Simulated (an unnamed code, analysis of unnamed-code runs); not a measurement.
# AlN (P6_3mc):Mg_Al (−1), core-level shifts

Aim: core-level binding energies of the atoms next to Mg_Al in AlN (P6_3mc), against far atoms. Model: a cell of 72 host atoms with 1 Al taken out and 1 Mg put in, relaxed beforehand.

Method: plane-wave PAW DFT, PBE; single point of a charged defect supercell with a full core hole on one atom; PAW set soft_1, in the unnamed code.

**1. Starting point**

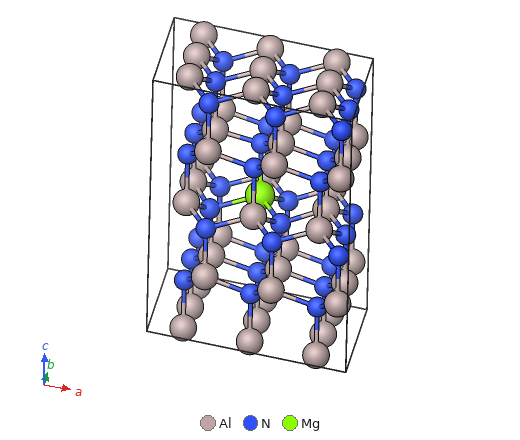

The starting structure, seen slightly off an axis (aluminium light grey, nitrogen blue, magnesium green). Some periodic images of atoms are drawn too.

The cell holds 72 atoms: 35 Al, 36 N and 1 Mg. Its edges and angles: a = 9.389 Å, b = 9.389 Å, c = 10.035 Å, α = 90.0°, β = 90.0°, γ = 120.0°. It derives from AlN (space group P6_3mc). Nearest the centre at fractional (0.444, 0.556, 0.500): Mg34 at 0.01 Å, N35 at 2.03 Å, N43 at 2.03 Å, N11 at 2.03 Å, N40 at 2.06 Å, Al37 at 3.10 Å, Al33 at 3.10 Å, Al45 at 3.10 Å. The cell carries charge −1.

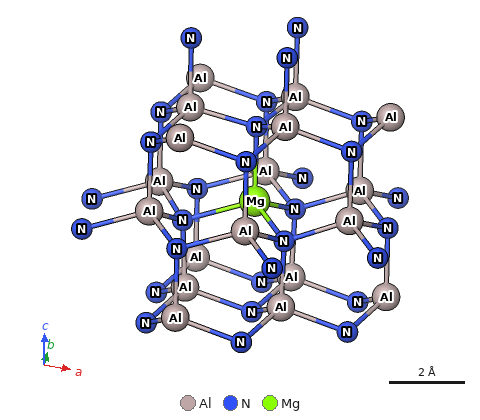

The atoms within 5 Å of the centre.

Structure file:

```xyz
72
Lattice="9.3893 0.0000 0.0000 -4.6946 8.1313 0.0000 0.0000 0.0000 10.0348" Properties=species:S:1:pos:R:3 pbc="T T T"
Al    1.5635    0.9055    2.5043
Al   -0.0128    1.8169    5.0023
N     1.5635    0.9039    4.4242
N    -0.0002    1.7953    1.9008
Al    1.5635    0.9072    7.5109
Al   -0.0035    1.8033   10.0286
N     1.5635    0.9022    9.4318
N    -0.0023    1.8076    6.9334
Al   -0.0127    3.6081    2.5066
Al   -1.5639    4.5036    5.0023
N    -0.1069    3.5537    4.3747
N    -1.5763    4.5253    1.9008
Al    0.0056    3.6187    7.5349
Al   -1.5711    4.5184   10.0286
N    -0.0156    3.6064    9.4606
N    -1.5667    4.5174    6.9334
Al   -1.5652    6.3244    2.5043
Al   -3.1312    7.2286    5.0073
N    -1.5665    6.3252    4.4242
N    -3.1312    7.2286    1.9107
Al   -1.5636    6.3235    7.5109
Al   -3.1312    7.2286   10.0258
N    -1.5680    6.3261    9.4318
N    -3.1312    7.2286    6.9282
Al    4.6893    0.9019    2.5116
Al    3.1397    1.8169    5.0023
N     4.6899    0.9022    4.4253
N     3.1271    1.7953    1.9008
Al    4.6928    0.9039    7.5120
Al    3.1305    1.8033   10.0286
N     4.6960    0.9057    9.4332
N     3.1292    1.8076    6.9334
Al    3.1396    3.6081    2.5066
Mg    1.5635    4.5181    4.9999
N     3.2338    3.5537    4.3747
N     1.5635    4.5181    1.9146
Al    3.1213    3.6187    7.5349
Al    1.5635    4.5181   10.0166
N     3.1426    3.6064    9.4606
N     1.5635    4.5181    7.0773
Al    1.5635    6.3381    2.5066
Al    0.0123    7.2337    5.0023
N     1.5635    6.4468    4.3747
N    -0.0127    7.2337    1.9008
Al    1.5635    6.3170    7.5349
Al   -0.0041    7.2325   10.0286
N     1.5635    6.3415    9.4606
N    -0.0010    7.2293    6.9334
Al    7.8270    0.9019    2.5116
Al    6.2581    1.8077    4.9993
N     7.8263    0.9022    4.4253
N     6.2581    1.8077    1.9162
Al    7.8234    0.9039    7.5120
Al    6.2581    1.8077   10.0291
N     7.8203    0.9057    9.4332
N     6.2581    1.8077    6.9253
Al    6.2581    3.6192    2.5116
Al    4.6909    4.5036    5.0023
N     6.2581    3.6185    4.4253
N     4.7033    4.5253    1.9008
Al    6.2581    3.6151    7.5120
Al    4.6980    4.5184   10.0286
N     6.2581    3.6115    9.4332
N     4.6937    4.5174    6.9334
Al    4.6921    6.3244    2.5043
Al    3.1147    7.2338    5.0023
N     4.6934    6.3252    4.4242
N     3.1396    7.2337    1.9008
Al    4.6906    6.3235    7.5109
Al    3.1311    7.2325   10.0286
N     4.6950    6.3261    9.4318
N     3.1279    7.2293    6.9334
```

The cell's shortest repeat is 9.4 Å.

**2. A core hole on one atom**

The cell is charged (−1), so each hole is a run of its own, at one more unit of charge.

The input, core.qm1.N_a/input.yaml:

```yaml
crystal:
  lattice:
    - [9.38927087, 9.0e-08, 0.0]
    - [-4.69463551, 8.13134706, 0.0]
    - [0.0, 0.0, 10.03480661]
  atoms:
    - { symbol: Al, position: [0.22219505995, 0.11135502738, 0.24956057] }
    - { symbol: Al, position: [0.11036359951, 0.22344495475, 0.49849688208] }
    - { symbol: "N", position: [0.22210105215, 0.11116730296, 0.44088825727] }
    - { symbol: "N", position: [0.11037610988, 0.22079037524, 0.18941900637] }
    - { symbol: Al, position: [0.22230365703, 0.11157234507, 0.74848086871] }
    - { symbol: Al, position: [0.110512645, 0.22177285832, 0.99937908153] }
    - { symbol: "N", position: [0.22199259243, 0.1109495471, 0.93991169419] }
    - { symbol: "N", position: [0.11090818348, 0.22230261207, 0.69093543627] }
    - { symbol: Al, position: [0.2205118447, 0.4437274469, 0.24979311765] }
    - { symbol: Al, position: [0.11036525501, 0.55386196568, 0.49849711123] }
    - { symbol: "N", position: [0.20714058649, 0.43704119536, 0.43595445671] }
    - { symbol: "N", position: [0.11037569751, 0.55652784527, 0.18941862584] }
    - { symbol: Al, position: [0.22311319788, 0.44502784117, 0.7508726163] }
    - { symbol: Al, position: [0.11051251556, 0.55568153053, 0.99937898371] }
    - { symbol: "N", position: [0.22009838039, 0.44352004586, 0.94277755221] }
    - { symbol: "N", position: [0.11090820296, 0.55554811121, 0.69093581794] }
    - { symbol: Al, position: [0.22219527958, 0.7777823121, 0.24955995057] }
    - { symbol: Al, position: [0.11100438987, 0.88897339154, 0.49899655407] }
    - { symbol: "N", position: [0.22210107767, 0.77787679977, 0.44088787946] }
    - { symbol: "N", position: [0.11100439542, 0.88897333011, 0.1904116928] }
    - { symbol: Al, position: [0.2223040981, 0.77767375762, 0.74848101701] }
    - { symbol: Al, position: [0.11100403787, 0.88897331372, 0.99910364972] }
    - { symbol: "N", position: [0.22199221801, 0.77798504383, 0.93991191291] }
    - { symbol: "N", position: [0.11100468405, 0.88897325227, 0.6904150743] }
    - { symbol: Al, position: [0.55488334929, 0.11091293765, 0.25029180558] }
    - { symbol: Al, position: [0.44611582661, 0.22344543602, 0.49849722281] }
    - { symbol: "N", position: [0.55497434888, 0.11095851136, 0.44099972228] }
    - { symbol: "N", position: [0.44344956748, 0.22079050627, 0.18941926742] }
    - { symbol: Al, position: [0.5553871492, 0.11116499373, 0.74859333141] }
    - { symbol: Al, position: [0.44429622065, 0.22177292057, 0.99937915537] }
    - { symbol: "N", position: [0.55583654106, 0.11138932345, 0.94004379725] }
    - { symbol: "N", position: [0.44442917784, 0.22230196183, 0.69093572077] }
    - { symbol: Al, position: [0.55625054793, 0.44372717458, 0.24979336411] }
    - { symbol: Mg, position: [0.44433730411, 0.55563922011, 0.49825849074] }
    - { symbol: "N", position: [0.56293598857, 0.43704159507, 0.43595519598] }
    - { symbol: "N", position: [0.44433736807, 0.55563971921, 0.19079364889] }
    - { symbol: Al, position: [0.55495018394, 0.44502745425, 0.75087268857] }
    - { symbol: Al, position: [0.4443374527, 0.55563959611, 0.99818555961] }
    - { symbol: "N", position: [0.55645711042, 0.44352022586, 0.94277732805] }
    - { symbol: "N", position: [0.4443380745, 0.55564081845, 0.70527894041] }
    - { symbol: Al, position: [0.55624998829, 0.7794654754, 0.24979278979] }
    - { symbol: Al, position: [0.44611619364, 0.88961247, 0.4984975165] }
    - { symbol: "N", position: [0.56293582286, 0.792836032, 0.43595417094] }
    - { symbol: "N", position: [0.44344943983, 0.88960176753, 0.18941858655] }
    - { symbol: Al, position: [0.55495052108, 0.77686552871, 0.75087299036] }
    - { symbol: Al, position: [0.44429570198, 0.88946503869, 0.9993788674] }
    - { symbol: "N", position: [0.55645731003, 0.779879206, 0.9427778888] }
    - { symbol: "N", position: [0.44442963294, 0.88906959995, 0.69093583537] }
    - { symbol: Al, position: [0.88906434311, 0.1109129119, 0.25029096713] }
    - { symbol: Al, position: [0.77767086861, 0.22230700977, 0.49819789869] }
    - { symbol: "N", position: [0.88901877177, 0.11095871022, 0.44099905237] }
    - { symbol: "N", position: [0.77767067496, 0.22230662605, 0.19095527259] }
    - { symbol: Al, position: [0.88881312584, 0.11116490927, 0.74859392618] }
    - { symbol: Al, position: [0.77767101514, 0.22230667554, 0.99943619009] }
    - { symbol: N_a, position: [0.8885882268, 0.11138929075, 0.94004405969] }
    - { symbol: "N", position: [0.77767109876, 0.22230680334, 0.69013072993] }
    - { symbol: Al, position: [0.8890643301, 0.44509425413, 0.25029161997] }
    - { symbol: Al, position: [0.77653211605, 0.55386144694, 0.49849738124] }
    - { symbol: "N", position: [0.88901913095, 0.44500314008, 0.44099945984] }
    - { symbol: "N", position: [0.77918698392, 0.55652808426, 0.18941889635] }
    - { symbol: Al, position: [0.88881328012, 0.4445908468, 0.7485938209] }
    - { symbol: Al, position: [0.77820422553, 0.55568148464, 0.99937876793] }
    - { symbol: "N", position: [0.88858822068, 0.4441411062, 0.94004397711] }
    - { symbol: "N", position: [0.77767601358, 0.55554841531, 0.69093605329] }
    - { symbol: Al, position: [0.88862261672, 0.77778245735, 0.24956042403] }
    - { symbol: Al, position: [0.77653240975, 0.88961353326, 0.49849681825] }
    - { symbol: "N", position: [0.88881095427, 0.7778767398, 0.44088801006] }
    - { symbol: "N", position: [0.77918701125, 0.88960107561, 0.18941878268] }
    - { symbol: Al, position: [0.88840573175, 0.77767418025, 0.74848092902] }
    - { symbol: Al, position: [0.77820449733, 0.88946488155, 0.9993790723] }
    - { symbol: "N", position: [0.88902818192, 0.77798509612, 0.93991170664] }
    - { symbol: "N", position: [0.77767553666, 0.88906973913, 0.69093574976] }
basis:
  ecutwfc: 420
  xc_grid: 2
hamiltonian:
  xc: pbe
  pseudopotentials: { kind: paw, core_hole: { N_a: "1s" }, paw: { folder: soft_1 } }
kpoints:
  mp_grid: { grid: [1, 1, 1] }
magnetization:
  spin_polarized: true
  initial_magnetization: 0
  spin_locking: { lock_magnetization: hard }
scf:
  occupations: { method: fermi_dirac, width: 0.01 }
  max_iter: 80
output: {}
```

Launch:

```bash
$ dft run input.yaml --threads 4 --pin off --max-ram 7536MiB --backend cpu --events-out ev --progress --plain --runs-dir out
```

Numbers of over 12 decimals in the logs are rounded to 6 here.

The program printed:

```text
[... repeated set-up lines and file paths are left out, and long positions are rounded to six places ...]
Warning: the atoms were moved onto the symmetric positions of the space group found under crystal.symmetry.tolerance 1.0e-5 (fractional; [...]
Engine: dft, aarch64-unknown-linux-gnu
Pseudopotentials: kind: paw
Pseudopotential: Al, paw, valence charge 3, recommended cutoff 420 eV (normal), soft_1/Al.paw
Pseudopotential: N, paw, valence charge 5, recommended cutoff 420 eV (normal), soft_1/N.paw
Pseudopotential: Mg, paw, valence charge 10, recommended cutoff 420 eV (normal), soft_1/Mg.paw
Pseudopotential: N_a, paw, valence charge 6, recommended cutoff 420 eV (normal), soft_1/N.paw, 1s core hole on 1 atom (core spin parallel to the valence's): core energy change +497.568866 eV an atom, in the total energy; [...]
Several datasets of one element share the cell: N, N_a
Functional definition: PBE
  parameter kappa = 0.804
  parameter beta = 0.066725
  exchange = pbe_x(kappa = kappa, mu = beta*pi^2/3)
  correlation = pbe_c(beta = beta)
Crystal: 72 atoms, lattice volume = 766.132 Å³
Basis set: ecut = 420 eV, 14913 PW (Γ), exchange–correlation on 128×128×144 points (8 copies of the dense FFT grid, shifted against one another)
Bands: 220, of which v1, the nominal top of the filled ones, is band 148 counted from 1 (147 counted from 0)
Symmetry: 2 space group operations
Space group: Cm (ITA 8), of the structure as read, at distance tolerance 9.2e-5 Å
k-points: 1
Non-local potential: Al, projectors of the file, l = 0: 2, l = 1: 2, l = 2: 1
Non-local potential: N, projectors of the file, l = 0: 2, l = 1: 2, l = 2: 1
Non-local potential: Mg, projectors of the file, l = 0: 3, l = 1: 2, l = 2: 1
Non-local potential: N_a, projectors of the file, l = 0: 2, l = 1: 2, l = 2: 1
PAW form: soft (Blöchl's): semilocal exchange-correlation on the pseudo side does not see the compensation charge
PAW one-centre angular grid: Al, 110 points (default); XC on 64 Gauss nodes
PAW one-centre angular grid: N, 110 points (default); XC on 64 Gauss nodes
PAW one-centre angular grid: Mg, 110 points (default); XC on 64 Gauss nodes
PAW one-centre angular grid: N_a, 110 points (default); XC on its mesh's 2281 points in the sphere
Initial density: superposition of atomic densities (chi_scale 0.1, normalization cell, long waves kept (reshape's long-wave potential 0.30 eV rms))
Initial wavefunctions: pseudopotential atomic-orbital guess
Functional: x = pbe(κ = 0.804, μ = 0.219515), c = pbe(β = 0.066725)
SCF iter   1: F=—  HF=-34313.238612 eV  |F-HF|=—  |Δ(HF+E_count)|=         —  Δρ=6.85e-2 (↑6.85e-2 ↓6.85e-2)  dr2=1.83e2  dr2_m=5.19e-8  M=0.000 μB ∫|m|=0.000 μB  β_m=0.30  ethr=3.10e-3  ⟨swp⟩=6.0  Hψ=2006  notcnv=0  defer=10
preconditioner: auto → Resta (q_TF=auto, 2.328 Å⁻¹)  ε∞=3.6  [insulator: Δε(μ)=5.164 eV  Ē_g=14.092 eV  σ=0.010 eV  W_gap=1.00  n_scr=162 (ndim 8)  ℏωp=22.8 eV  f_vac=0.000  D(μ)=0.00/eV (n_scr^D=0)  ε∞_Penn≈3.6]
spin=Collinear: Resta preconditioning applied to the charge; magnetization (m = ρ↑ − ρ↓) channel mixes plain (no charge-response kernel on spin).
SCF iter   2: F=—  HF=-34271.485376 eV  |F-HF|=—  |Δ(HF+E_count)|=    4.18e1  Δρ=3.31e-2 (↑3.31e-2 ↓3.30e-2)  dr2=4.50e1  dr2_m=4.94e-2  M=0.000 μB ∫|m|=0.247 μB  β_m=0.43  ethr=3.10e-3  ⟨swp⟩=3.0  Hψ=806  notcnv=0  defer=134
SCF iter   3: F=—  HF=-34259.508100 eV  |F-HF|=—  |Δ(HF+E_count)|=    1.20e1  Δρ=1.42e-2 (↑1.41e-2 ↓1.42e-2)  dr2=3.90e0  dr2_m=8.51e-3  M=0.000 μB ∫|m|=0.304 μB  β_m=0.68  ethr=3.10e-3  ⟨swp⟩=3.0  Hψ=814  notcnv=0  defer=136
SCF iter   4: F=—  HF=-34259.020791 eV  |F-HF|=—  |Δ(HF+E_count)|=   4.87e-1  Δρ=2.04e-3 (↑2.04e-3 ↓2.01e-3)  dr2=1.10e-1  dr2_m=4.24e-3  M=0.000 μB ∫|m|=0.318 μB  β_m=0.69  ethr=1.32e-3  ⟨swp⟩=2.0  Hψ=514  notcnv=0  defer=136
SCF iter   5: F=—  HF=-34259.042674 eV  |F-HF|=—  |Δ(HF+E_count)|=   2.19e-2  Δρ=8.12e-4 (↑8.12e-4 ↓8.03e-4)  dr2=1.27e-2  dr2_m=1.20e-3  M=0.000 μB ∫|m|=0.334 μB  β_m=0.74  ethr=3.70e-5  ⟨swp⟩=3.0  Hψ=674  notcnv=0  defer=136
SCF iter   6: F=—  HF=-34259.047828 eV  |F-HF|=—  |Δ(HF+E_count)|=   5.15e-3  Δρ=3.66e-4 (↑3.66e-4 ↓3.31e-4)  dr2=2.53e-3  dr2_m=2.04e-4  M=0.000 μB ∫|m|=0.343 μB  β_m=0.80  ethr=4.30e-6  ⟨swp⟩=2.0  Hψ=694  notcnv=0  defer=136
SCF iter   7: F=—  HF=-34259.048879 eV  |F-HF|=—  |Δ(HF+E_count)|=   1.05e-3  Δρ=9.09e-5 (↑7.44e-5 ↓9.09e-5)  dr2=1.76e-4  dr2_m=7.73e-6  M=0.000 μB ∫|m|=0.349 μB  β_m=0.82  ethr=8.55e-7  ⟨swp⟩=2.0  Hψ=568  notcnv=0  defer=136
SCF iter   8: F=—  HF=-34259.048946 eV  |F-HF|=—  |Δ(HF+E_count)|=   6.73e-5  Δρ=4.00e-5 (↑4.00e-5 ↓3.50e-5)  dr2=3.83e-5  dr2_m=2.14e-7  M=0.000 μB ∫|m|=0.351 μB  β_m=0.72  ethr=5.94e-8  ⟨swp⟩=2.0  Hψ=592  notcnv=0  defer=136
SCF iter   9: F=—  HF=-34259.049699 eV  |F-HF|=—  |Δ(HF+E_count)|=   7.52e-4  Δρ=5.34e-6 (↑5.29e-6 ↓5.34e-6)  dr2=7.37e-7  dr2_m=2.74e-9  M=0.000 μB ∫|m|=0.351 μB  β_m=0.84  ethr=1.29e-8  ⟨swp⟩=2.0  Hψ=592  notcnv=0  defer=136
SCF iter  10: F=—  HF=-34259.049699 eV  |F-HF|=—  |Δ(HF+E_count)|=   7.75e-7  Δρ=2.13e-6 (↑1.99e-6 ↓2.13e-6)  dr2=1.21e-7  dr2_m=1.13e-9  M=0.000 μB ∫|m|=0.351 μB  β_m=0.79  ethr=3.38e-11  ⟨swp⟩=3.0  Hψ=920  notcnv=0
SCF iter  11: F=—  HF=-34259.049699 eV  |F-HF|=—  |Δ(HF+E_count)|=   8.12e-9  Δρ=8.91e-7 (↑8.91e-7 ↓8.28e-7)  dr2=1.93e-8  dr2_m=3.86e-10  M=0.000 μB ∫|m|=0.351 μB  β_m=0.73  ethr=3.38e-11  ⟨swp⟩=2.0  Hψ=744  notcnv=0
SCF iter  12: F=-34259.049699 eV  HF=-34259.049699 eV  |F-HF|=2.91e-11  |Δ(HF+E_count)|=  8.15e-10  Δρ=2.30e-7 (↑2.30e-7 ↓2.04e-7)  dr2=1.13e-9  dr2_m=5.42e-11  M=0.000 μB ∫|m|=0.351 μB  ethr=6.53e-12  ⟨swp⟩=2.0  Hψ=744  notcnv=0
SCF 1 converged in 12 iterations: F = -34259.049699 eV  dr2 = 1.13e-9
  greatest PAW one-centre occupation: 1.000 electrons in one spin orbital (limit 2), on the Mg atom at site 33 (counted from 0), in its partial waves of l = 0
SCF converged after 12 iterations
Stability checked in part: among states of this total moment the steps that led to this state did not find it unstable. No probe was made; neither looks for a lower state of another moment (fixed_total_moment; see scf.lower_state_search)
Magnetization: 0.0000 μB (148.0000 up, 148.0000 down)
Absolute magnetization: 0.3523 μB (∫|ρ↑−ρ↓|, with the PAW one-centre terms)
Spin contamination: 0.0103 ħ² per cell (⟨S²⟩ above its minimum at these occupations)
Per-site moments (μB) at R_I (Å): [(-4.718500766863391e-5, 0.782782), (-8.515297040418846e-5, 0.762769), (-0.000145256, 0.783131), [... 69 left out ...]
Free energy (F): -34259.049699 eV
Harris-Foulkes:  -34259.049699 eV  (|F-HF|=2.91e-11)
Internal energy: -34259.049699 eV  (E = F + TS)
E sigma→0 (E₀):  -34259.049699 eV
Fermi energy:    9.076317 (↑ 9.072862, ↓ 9.112174) eV
--- Per-component energies (eV) ---
  E_band       = 188.068626
  E_kinetic    = 5721.709173
  E_local      = -9747.237084  (includes V_loc(G=0)·N_el)
  E_nonlocal   = 1793.173833
  E_hartree    = 3598.713798
  E_xc         = -3560.099226
  E_vxc        = -3864.840013  (∫ρ·V_xc dr)
  E_paw        = -21306.362355  (= ΣΔE_a)
  E_vpaw       = -912.195004  (= ΣTr[D̂ρ^β])
  E_aug_tail   = 0.031420  (compensation charges beyond the density's cutoff)
  E_ewald      = -11256.548124
  E_core_change = 497.568866  (= ΣΔE_core)
  E_smearing   = -0.000000  (= −TS)
  E_closure    = -0.000000  (closes the sum)
  Σ components = -34259.049699   (vs F -34259.049699, Δ=0.00e0)
```

Wall time 11 s (4 threads of Arm Neoverse V2, shared host); peak memory 1.2 GiB; 39 s of CPU time.

Reading the cycles: dr2 is the Hartree energy of the density residual (eV), the measure of convergence; HF is the Harris–Foulkes estimate of the energy, which meets the free energy F at convergence.

**3. The other atoms**

The same input with the label on another atom. Differences of total energies between atoms of one element are shifts of the binding energy; the hole's own image term cancels, but its interaction with the images of the charged defect depends on where it sits, and is left in.

```
atom  shell  distance (Å)  shift from the farthest atom (eV)   time
Al37     2p          3.10                              -0.24  8.4 s
Al54     2p          7.38                              +0.00   10 s
 N35     1s          2.03                              -0.80    9 s
 N36     1s          3.10                              -0.14  9.3 s
 N67     1s          3.66                              -0.09  9.1 s
 N55     1s          6.51                              +0.00   11 s
```

**4. What came out**

| Property | Result |
| --- | --- |
| shift of N 1s on N35, 2.0 Å from the centre | -0.80 eV |
| shift of Al 2p on Al37, 3.1 Å from the centre | -0.24 eV |
| shift of N 1s on N36, 3.1 Å from the centre | -0.14 eV |
| shift of N 1s on N67, 3.7 Å from the centre | -0.09 eV |

**Reading.** The largest shift is -0.80 eV, on N35: a lower binding energy, as for an atom that has gained charge or whose hole is screened by the defect's electrons. Total-energy differences hold the final-state screening. The far atom is only some ångströms off, so it stands for the bulk roughly; holes see their images. Limits: sampling at the zone centre alone can move energies of charged and open-shell states by tenths of an eV or more in cells of this size; PBE makes the gap too small and tends to spread out bound carriers.

[Logs are printed without paths, hosts, clocks, repeated set-up lines and the standing remarks that a program may print on its own settings, such as how far it seeks lower states.]

[Hosts, paths, dates, database ids (printed as entryN), source tags and the programs' standing remarks are cut or masked in the printed files.]

[For some hosts the program warned that the k-mesh of the response run may be too coarse for force constants and the static dielectric constant; such warnings are not shown here.]
